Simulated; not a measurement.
# F₃HO₂W: one molecule under many settings

Aim: run F₃HO₂W under a spread of inputs, and see what each costs and gives.

The runs use an electronic-structure code, Gaussian basis; the settings change from run to run.

## (1) The geometry

The structure was relaxed beforehand with PBE0-D4 in a triple-zeta def2 set. W takes a core potential in def2 sets; no spin-orbit term is included.

SMILES `[O]=[W]([OH])([F])([F])[F]`, 7 atoms, charge 0, spin multiplicity 1.

Atoms are counted from 1 here; the program's logs count them from 0.

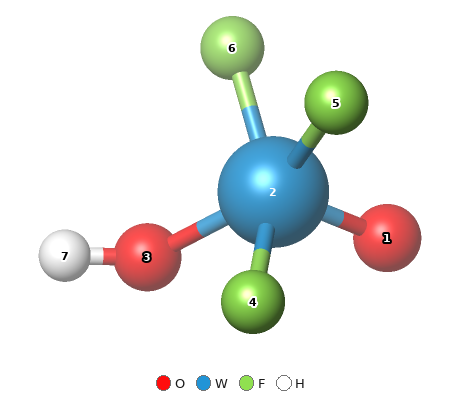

The structure; oxygen red, tungsten blue, fluorine green, hydrogen white; atoms are numbered from 1 in the order of the file.

## (2) HSE06/x2c-TZVPPall

This run has atoms shaken by 0.15 Å, relativity set to none.

The input, in.yaml:

```yaml
crystal:
  periodic: [false, false, false]
  atoms:
    - {symbol: O, position_ang: [-1.735204, -0.632008, 0.815442]}
    - {symbol: W, position_ang: [-0.050783, 0.320230, -0.157111]}
    - {symbol: O, position_ang: [1.032700, -0.813154, 0.457283]}
    - {symbol: F, position_ang: [-0.174915, -0.725546, -1.577808]}
    - {symbol: F, position_ang: [-1.160084, 1.630083, -1.003944]}
    - {symbol: F, position_ang: [0.263354, 1.307384, 1.215771]}
    - {symbol: H, position_ang: [1.996584, -0.728308, 0.212926]}
basis:
  gaussian: {orbitals: x2c-TZVPPall}
hamiltonian: {xc: {name: HSE06}, pseudopotentials: {relativity: none}}
output: {forces: true}
```

The run is started by

```bash
$ dft run in.yaml --threads 4 --pin off --events-out ev --progress --plain --max-ram 10444MiB
```

Standard output:

```text
Functional definition: HSE06
  name "HSE06"
  cite "Heyd, Scuseria & Ernzerhof, J. Chem. Phys. 118, 8207 (2003) doi:10.1063/1.1564060"
  cite "Krukau, Vydrov, Izmaylov & Scuseria, J. Chem. Phys. 125, 224106 (2006) doi:10.1063/1.2404663"
  cite "Heyd & Scuseria, J. Chem. Phys. 120, 7274 (2004) doi:10.1063/1.1668634"
  cite "Ernzerhof & Perdew, J. Chem. Phys. 109, 3313 (1998) doi:10.1063/1.476928"
  cite "Perdew, Burke & Ernzerhof, Phys. Rev. Lett. 77, 3865 (1996) doi:10.1103/PhysRevLett.77.3865"
  parent pbe
  parameter a = 0.25
  parameter omega = 0.11/bohr
  # The whole range is PBE's own exchange, as in plane waves. The composition of these papers is wPBEh.
  exchange = pbe_x - a*pbe_x_sr(omega) + a*exact_x_sr(omega)
  correlation = pbe_c
1863 factors; their error is unknown
90 factors; integrals over basis functions are off by at most 8.3e-7 eV
mean field evaluation 1: about -415430.5781 eV, gradient 1.2e2 eV
mean field evaluation 2: about -415121.9019 eV, gradient 3.7e2 eV
mean field evaluation 4: about -415334.7305 eV, gradient 2.1e2 eV
mean field evaluation 8: about -415448.3066 eV, gradient 5.6e1 eV
mean field evaluation 16: about -415453.8259 eV, gradient 7.1e-2 eV
mean field -415454.68171659 eV, -15267.6779477870 hartree, gradient 1.7e-5 eV, S^2 0.000000; 0 other end points of the search recorded, 0 dependent functions left out
the calculation of the forces begins
reference -415454.68179317 eV, -15267.6779506015 hartree; 59, 59 occupied and 207, 207 virtual orbitals, 1863 factors
WARN: the results are in doubt because the basis set is contracted for relativity, which is off
Total energy: -415454.68179317 eV, -15267.6779506015 hartree
Atom 0 at    -1.735204    -0.632008     0.815442 Å, force     6.869592     3.868916    -3.987131 eV/Å
Atom 1 at    -0.050783     0.320230    -0.157111 Å, force   -11.676429    -5.396445     3.965531 eV/Å
Atom 2 at     1.032700    -0.813154     0.457283 Å, force     3.105563     0.595091    -0.892316 eV/Å
Atom 3 at    -0.174915    -0.725546    -1.577808 Å, force     0.421558     0.480686    -0.607730 eV/Å
Atom 4 at    -1.160084     1.630083    -1.003944 Å, force     1.623891    -0.410279     0.094239 eV/Å
Atom 5 at     0.263354     1.307384     1.215771 Å, force     0.790826     1.553491     0.785697 eV/Å
Atom 6 at     1.996584    -0.728308     0.212926 Å, force    -1.135001    -0.691460     0.641710 eV/Å
Dipole moment:     1.412370     0.083765    -0.172413 e Å
In doubt: the basis set is contracted for relativity, which is off
```

Run time: 27 s. Hardware: 4 threads of Intel Xeon at 2.50GHz, shared host; peak memory 1.3 GiB.

Largest force 13.461 eV/Å, dipole 6.85 D. The log holds a warning on this run.

## (3) SVWN5/def2-SVPD

This run has charge -1, multiplicity 2.

The input, in.yaml:

```yaml
crystal:
  periodic: [false, false, false]
  atoms:
    - {symbol: O, position_ang: [-1.646950, -0.575134, 0.765462]}
    - {symbol: W, position_ang: [-0.346569, 0.116580, -0.031730]}
    - {symbol: O, position_ang: [1.080144, -0.951339, 0.503521]}
    - {symbol: F, position_ang: [-0.278736, -0.704781, -1.701017]}
    - {symbol: F, position_ang: [-1.053776, 1.542374, -0.989276]}
    - {symbol: F, position_ang: [0.287464, 1.454615, 1.096669]}
    - {symbol: H, position_ang: [2.019624, -0.950314, 0.310671]}
basis:
  gaussian: {orbitals: def2-SVPD}
total_charge: -1
magnetization: {spin_polarized: true, initial_magnetization: 1}
hamiltonian: {xc: {name: SVWN5}}
```

The command is unchanged.

Standard output:

```text
Functional definition: SVWN5
  name "SVWN5"
  cite "Dirac, Proc. Camb. Phil. Soc. 26, 376 (1930) doi:10.1017/S0305004100016108"
  cite "Slater, Phys. Rev. 81, 385 (1951) doi:10.1103/PhysRev.81.385"
  cite "Vosko, Wilk & Nusair, Can. J. Phys. 58, 1200 (1980) doi:10.1139/p80-159"
  exchange = slater_x
  correlation = vwn5_c
1305 factors; their error is unknown
mean field evaluation 1: about -13986.6678 eV, gradient 6.3e1 eV
mean field evaluation 2: about -13630.6934 eV, gradient 2.5e2 eV
mean field evaluation 4: about -13999.5281 eV, gradient 3.6e1 eV
mean field evaluation 8: about -14003.6733 eV, gradient 9.5e-1 eV
mean field evaluation 16: about -14003.6181 eV, gradient 2.1e-3 eV
mean field evaluation 32: about -14002.8085 eV, gradient 9.3e0 eV
mean field -14003.61814096 eV, -514.6234746870 hartree, gradient 2.0e-5 eV, S^2 0.751436; 6 other end points of the search recorded, 0 dependent functions left out
reference -14003.61818696 eV, -514.6234763774 hartree; 30, 29 occupied and 128, 129 virtual orbitals, 1305 factors
Total energy: -14003.61818696 eV, -514.6234763774 hartree
```

It took 8.5 s on 4 threads of Intel Xeon at 2.50GHz, shared host.

⟨S²⟩ 0.751.

## (4) SPW92/def2-TZVPP

Options: multiplicity 3, atoms shaken by 0.15 Å, a grid of angular degree 11, high accuracy.

The input, in.yaml:

```yaml
crystal:
  periodic: [false, false, false]
  atoms:
    - {symbol: O, position_ang: [-1.749227, -0.642101, 0.633103]}
    - {symbol: W, position_ang: [-0.471101, 0.060222, -0.209462]}
    - {symbol: O, position_ang: [1.027122, -0.819029, 0.455851]}
    - {symbol: F, position_ang: [-0.179276, -0.508023, -1.704559]}
    - {symbol: F, position_ang: [-1.294720, 1.780391, -0.865558]}
    - {symbol: F, position_ang: [0.184229, 1.459493, 1.128462]}
    - {symbol: H, position_ang: [2.085844, -1.015493, 0.158555]}
basis:
  gaussian: {orbitals: def2-TZVPP, final_grid: {core_spheres: 5, valence_spheres: 4, degree: 11}}
magnetization: {spin_polarized: true, initial_magnetization: 2}
hamiltonian: {xc: {name: SPW92}}
accuracy: high
output: {forces: true}
```

Same command.

Standard output:

```text
Functional definition: SPW92
  name "SPW92"
  cite "Dirac, Proc. Camb. Phil. Soc. 26, 376 (1930) doi:10.1017/S0305004100016108"
  cite "Slater, Phys. Rev. 81, 385 (1951) doi:10.1103/PhysRev.81.385"
  cite "Perdew & Wang, Phys. Rev. B 45, 13244 (1992) doi:10.1103/PhysRevB.45.13244"
  exchange = slater_x
  correlation = pw_c
3866 factors; integrals over basis functions are off by at most 5.1e-8 eV
mean field evaluation 1: about -13993.7262 eV, gradient 7.1e1 eV
mean field evaluation 2: about -13743.0159 eV, gradient 2.3e2 eV
mean field evaluation 4: about -14000.5831 eV, gradient 5.1e1 eV
mean field evaluation 8: about -14007.3895 eV, gradient 2.4e1 eV
mean field evaluation 16: about -14009.9457 eV, gradient 9.2e-1 eV
mean field evaluation 32: about -14009.9494 eV, gradient 2.1e-5 eV
mean field evaluation 64: about -14003.6798 eV, gradient 2.8e1 eV
mean field evaluation 96: about -14008.2792 eV, gradient 6.0e0 eV
mean field evaluation 128: about -14009.8539 eV, gradient 4.0e0 eV
mean field -14009.94940836 eV, -514.8561444726 hartree, gradient 2.8e-8 eV, S^2 2.001918; 10 other end points of the search recorded, 0 dependent functions left out
the calculation of the forces begins
reference -14009.94941337 eV, -514.8561446564 hartree; 30, 28 occupied and 195, 197 virtual orbitals, 3866 factors
Total energy: -14009.94941337 eV, -514.8561446564 hartree
Atom 0 at    -1.749227    -0.642101     0.633103 Å, force    -1.256666    -1.296483     0.049585 eV/Å
Atom 1 at    -0.471101     0.060222    -0.209462 Å, force    -4.412558     9.220343    12.757763 eV/Å
Atom 2 at     1.027122    -0.819029     0.455851 Å, force     5.870232    -1.121918     0.534206 eV/Å
Atom 3 at    -0.179276    -0.508023    -1.704559 Å, force     2.471238    -4.821405   -12.905193 eV/Å
Atom 4 at    -1.294720     1.780391    -0.865558 Å, force     0.886413    -1.283678     0.276989 eV/Å
Atom 5 at     0.184229     1.459493     1.128462 Å, force    -0.052759    -0.891139    -1.204655 eV/Å
Atom 6 at     2.085844    -1.015493     0.158555 Å, force    -3.505900     0.194281     0.491306 eV/Å
Dipole moment:     0.712314    -0.471713    -0.302313 e Å
```

Run time: 39 s. Hardware: 4 threads of Intel Xeon at 2.50GHz, shared host; peak memory 1.4 GiB.

Largest force 16.348 eV/Å, dipole 4.35 D, ⟨S²⟩ 2.002.

## (5) wB97X/def2-TZVPD

The input, in.yaml:

```yaml
crystal:
  periodic: [false, false, false]
  atoms:
    - {symbol: O, position_ang: [-1.646950, -0.575134, 0.765462]}
    - {symbol: W, position_ang: [-0.346569, 0.116580, -0.031730]}
    - {symbol: O, position_ang: [1.080144, -0.951339, 0.503521]}
    - {symbol: F, position_ang: [-0.278736, -0.704781, -1.701017]}
    - {symbol: F, position_ang: [-1.053776, 1.542374, -0.989276]}
    - {symbol: F, position_ang: [0.287464, 1.454615, 1.096669]}
    - {symbol: H, position_ang: [2.019624, -0.950314, 0.310671]}
basis:
  gaussian: {orbitals: def2-TZVPD}
hamiltonian: {xc: {name: wB97X}}
output: {forces: true}
```

The command is unchanged.

Standard output:

```text
Functional definition: wB97X
  name "wB97X"
  cite "Chai & Head-Gordon, J. Chem. Phys. 128, 084106 (2008) doi:10.1063/1.2834918"
  cite "Becke, J. Chem. Phys. 107, 8554 (1997) doi:10.1063/1.475007"
  parameter omega = 0.3/bohr
  parameter cx = 0.157706
  parameter cx1 = 0.726479
  parameter cx2 = 1.04760
  parameter cx3 = -5.70635
  parameter cx4 = 13.2794
  parameter css1 = -4.33879
  parameter css2 = 18.2308
  parameter css3 = -31.7430
  parameter css4 = 17.2901
  parameter cos1 = 2.37031
  parameter cos2 = -11.3995
  parameter cos3 = 6.58405
  parameter cos4 = -3.78132
  # The coefficients of nought are those of the uniform gas.
  exchange = spin_sum(e_x_unif_sr(omega)*poly(b97_u_x, 1 - cx, cx1, cx2, cx3, cx4)) + cx*exact_x_sr(omega)
      + exact_x_lr(omega)
  correlation = spin_sum(e_c_pw_same_spin*poly(b97_u_same, 1, css1, css2, css3, css4))
      + integral(e_c_pw_opposite_spin*poly(b97_u_opposite, 1, cos1, cos2, cos3, cos4))
1396 factors; their error is unknown
371 factors; integrals over basis functions are off by at most 3.2e-5 eV
mean field evaluation 1: about -14079.2344 eV, gradient 1.0e2 eV
mean field evaluation 2: about -14009.2234 eV, gradient 2.4e2 eV
mean field evaluation 4: about -14096.3747 eV, gradient 1.7e1 eV
mean field evaluation 8: about -14096.7815 eV, gradient 6.8e-1 eV
mean field evaluation 16: about -14096.8131 eV, gradient 3.0e-3 eV
mean field -14096.81307513 eV, -518.0483253480 hartree, gradient 6.1e-5 eV, S^2 0.000000; 0 other end points of the search recorded, 0 dependent functions left out
the calculation of the forces begins
reference -14096.81301578 eV, -518.0483231667 hartree; 29, 29 occupied and 223, 223 virtual orbitals, 1396 factors
Total energy: -14096.81301578 eV, -518.0483231667 hartree
Atom 0 at    -1.646950    -0.575134     0.765462 Å, force     0.279264     0.153576    -0.175104 eV/Å
Atom 1 at    -0.346569     0.116580    -0.031730 Å, force    -0.440881    -0.316126     0.333482 eV/Å
Atom 2 at     1.080144    -0.951339     0.503521 Å, force     0.183619    -0.063947     0.012058 eV/Å
Atom 3 at    -0.278736    -0.704781    -1.701017 Å, force     0.012882    -0.086338    -0.190992 eV/Å
Atom 4 at    -1.053776     1.542374    -0.989276 Å, force    -0.067619     0.170857    -0.118181 eV/Å
Atom 5 at     0.287464     1.454615     1.096669 Å, force     0.075998     0.153987     0.120490 eV/Å
Atom 6 at     2.019624    -0.950314     0.310671 Å, force    -0.043263    -0.012009     0.018247 eV/Å
Dipole moment:     0.629522    -0.146715    -0.014663 e Å
```

Run time: 20 s. Hardware: 4 threads of Intel Xeon at 2.50GHz, shared host; peak memory 0.99 GiB.

Largest force 0.637 eV/Å, dipole 3.11 D.

(Part 1 of 2 ends here.)
